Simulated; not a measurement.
System: MgH2 (P4_2/mnm).

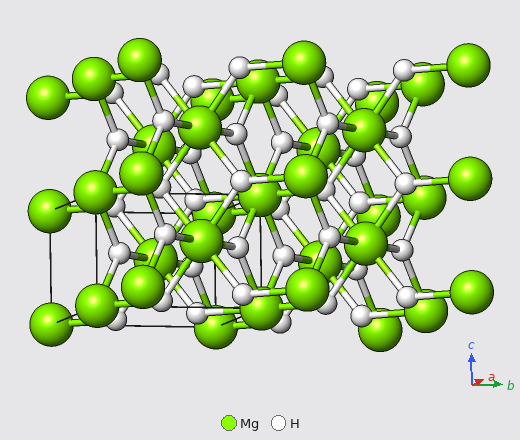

The structure (magnesium green, hydrogen white). 2×2×2 cells are drawn. Some periodic images of atoms are drawn too.

```xyz
6
Lattice="4.5168 0.0000 0.0000 0.0000 4.5168 0.0000 0.0000 0.0000 3.0205" Properties=species:S:1:pos:R:3 pbc="T T T"
Mg    0.0000    0.0000    0.0000
Mg    2.2584    2.2584    1.5103
H     1.3821    1.3821    0.0000
H     0.8763    3.6405    1.5103
H     3.1347    3.1347    0.0000
H     3.6405    0.8763    1.5103
```

The cell and positions come from the Crystallography Open Database and are kept as given unless a step says otherwise. PAW set soft_2, made with PBE.

Gaps computed with an electronic-structure code without a self-energy: LDA 3.35 eV, PBE 3.72 eV, HSE06 4.81 eV, PBE0 5.54 eV and DDH-PBE0 5.55 eV. The mean ε∞ by PBE perturbation theory is 3.97.

Question: What gap should G0W0 on PBE give (4×4×6 mesh, 395 empty bands, screening to 200 eV, default PAW files)?

About 5.99 eV: on its mesh the run moves the gap from 3.91 eV by +2.08 eV. Among the scalar-relativistic levels given, DDH-PBE0 is nearest (−0.44 eV). One-shot corrections scale roughly with one over ε∞, here 0.25. Bands and cutoff are finite, so the gap is not at the basis limit. The miss can reach some tenths of an eV and take either sign; the mesh is an error of its own.

Measured cost of this study's runs, whether or not they are used above (MgH2, 6 atoms, cutoff 420 eV), all on 1 × NVIDIA H100 80GB HBM3 (shared by up to 6 runs) with 3 threads of AMD EPYC 7R13 (Zen 3), shared host:

| run | level | k-mesh | empty bands | screening cutoff | frequencies | wall time |
| --- | --- | --- | --- | --- | --- | --- |
| SCF and bands | PBE | 6×6×8 | – | – | – | 6.3 s |
| G0W0 | PBE | 4×4×6 | 395 | 200 eV | contour deformation | 29 s |
| SCF and bands | HSE06 | 4×4×6 | – | – | – | 15 s |
| dielectric response | PBE | 6×6×8 | – | – | – | 18 s |
| SCF and bands | PBE0 | 4×4×6 | – | – | – | 11 s |
| SCF and bands | LDA | 6×6×8 | – | – | – | 3.7 s |
| SCF and bands | dielectric-dependent PBE0 | 4×4×6 | – | – | – | 28 s |

[Paths, hosts, dates, memory and timing lines, banners, echoed tables and standing remarks are left out of the program output.]

[Logs are printed without paths, hosts, clocks, repeated set-up lines and the standing remarks that a program may print on its own settings, such as how far it seeks lower states.]

[Runs of the session that timed out or met a known fault of the program may be left out.]

[Cells called generated may have been cut or substituted from an entry of the Crystallography Open Database or the Materials Project.]

[Hosts, paths, dates, database ids (printed as entryN), source tags and the programs' standing remarks are cut or masked in the printed files.]
